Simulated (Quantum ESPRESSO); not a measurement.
# Neighbours in BiAu₂, shell by shell

Maldonite (BiAu₂) in the cubic space group Fd3̄m, a = 8.073 Å. Cell and atoms were relaxed with PBE in Quantum ESPRESSO.

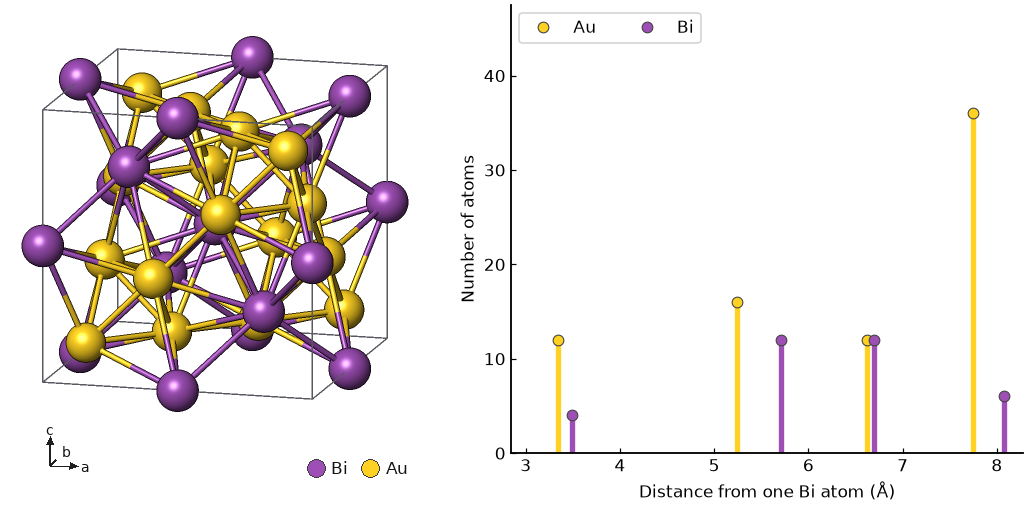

Counting outward from one Bi, the atoms come in shells: 12 Au at 3.35 Å, 4 Bi at 3.50 Å, 16 Au at 5.24 Å and 12 Bi at 5.71 Å. These are the distances at which a pair distribution function of the crystal peaks. The nearest other Bi atoms lie 3.50 Å away, 1.04 times as far as the first shell.

```
distance (Å)  element  atoms
       3.347       Au     12
       3.496       Bi      4
       5.244       Au     16
       5.709       Bi     12
       6.618       Au     12
       6.694       Bi     12
       7.752       Au     36
       8.073       Bi      6
```

Cost of the run (Quantum ESPRESSO's pw.x, cell relaxation, PBE, BiAu2, 6 atoms, k-mesh 6×6×6, cutoff 612.3 eV): 2.1 min of wall time on 8 MPI ranks of Intel Xeon Platinum 8488C (Sapphire Rapids), shared host.

[This study's Quantum ESPRESSO runs used version 7.5.]
